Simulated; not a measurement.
# YbB2: what the fields show

Input

```
crystal:
  lattice:
    - [3.2503, 0.0, 0.0]
    - [-1.62515, 2.8148423699, 0.0]
    - [0.0, 0.0, 3.7315]
  atoms:
    - { symbol: Yb, position: [0.0, 0.0, 0.0] }
    - { symbol: B, position: [0.6666666667, 0.3333333333, 0.5] }
    - { symbol: B, position: [0.3333333333, 0.6666666667, 0.5] }
hamiltonian:
  xc: pbe
  pseudopotentials: { kind: paw }
kpoints:
  mp_grid: { grid: [9, 9, 7] }
scf:
  occupations: { method: fermi_dirac, width: 0.05 }
output:
  forces: true
  stress: true
  eigenvalues: true
  write_density: true
  write_potential: true
  elf: true
  volumetric_format: npy
```

Launched as:

```sh
dft run input.yaml --threads 2 --pin off --max-ram 5632MiB --backend cpu --events-out ev --progress --plain --runs-dir out
```

Below, planes, directions and counts refer to the conventional cell (a = 3.25 Å, b = 3.25 Å, c = 3.73 Å, α = 90.00°, β = 90.00°, γ = 120.00°).

Space group P6/mmm; computed pressure about 2 GPa in this cell; no Hubbard U on the f states and no spin–orbit coupling.

Level of theory: Kohn-Sham DFT of a periodic cell, PBE, built-in PAW.

In a PAW calculation such maps are meaningful between the atoms, not at the nuclei.

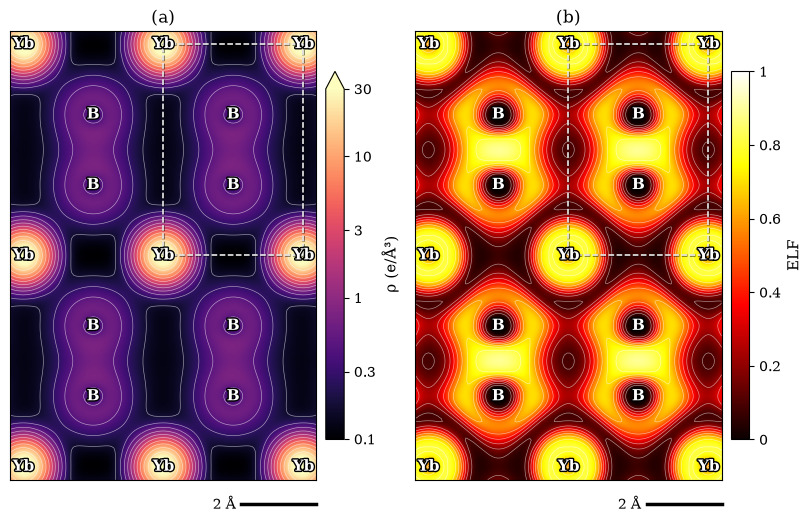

Figure 1. (a) valence charge density (pseudo); (b) ELF on the (110) plane of the conventional cell.

Describe what can be read from this map.

- Atoms in the plane: Yb and B.
- B–B (1.88 Å): ρ at the midpoint is about 0.69 e/Å³; the ELF peaks at about 0.90 between the atoms.
- Yb–B (2.65 Å): the density is about 0.25 e/Å³ at the midpoint; the ELF peaks at about 0.60 in the valence shell of B, 0.8 Å from its nucleus, and is about 0.15 at the midpoint.
- Between the atoms the lowest density in this plane is 0.1 e/Å³.
- The features right at Yb lie inside the PAW spheres, where the map follows smoothed inner orbitals and isn't to be read closely.

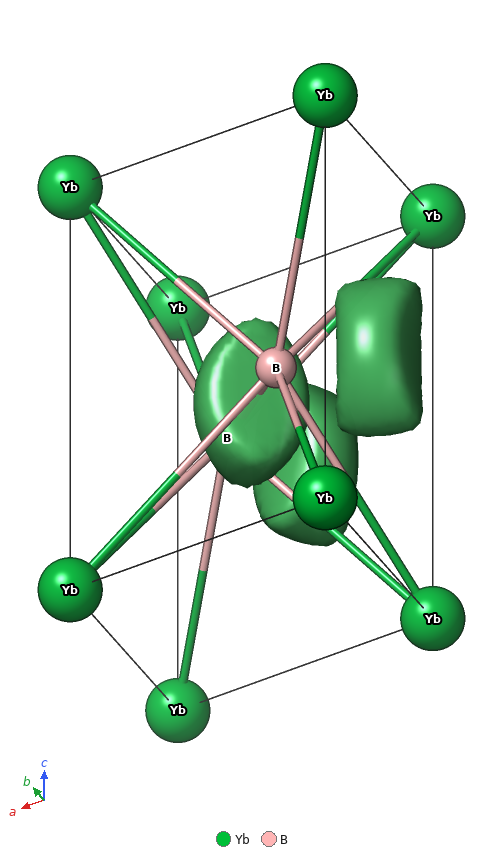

Figure 2. Isosurface of the ELF at 0.75 (green), seen at an oblique angle. Core shells and regions of very low density are left out. Sticks mark near contacts.

What do the ELF domains correspond to?

The ELF exceeds this value in three regions between bonded B–B atoms, counted in one cell of 3 atoms. Any copies at cell faces, edges or corners count once.

Does the calculation make it a metal, or give it a gap?

It is gapless in this calculation (a metal or semimetal).

The PBE single point behind this (3 atoms in its input) took 1.9 s on 2 threads of Arm Neoverse V1, with a peak memory of 0.32 GiB. The host was shared, so the time is rough. The program was a development build.
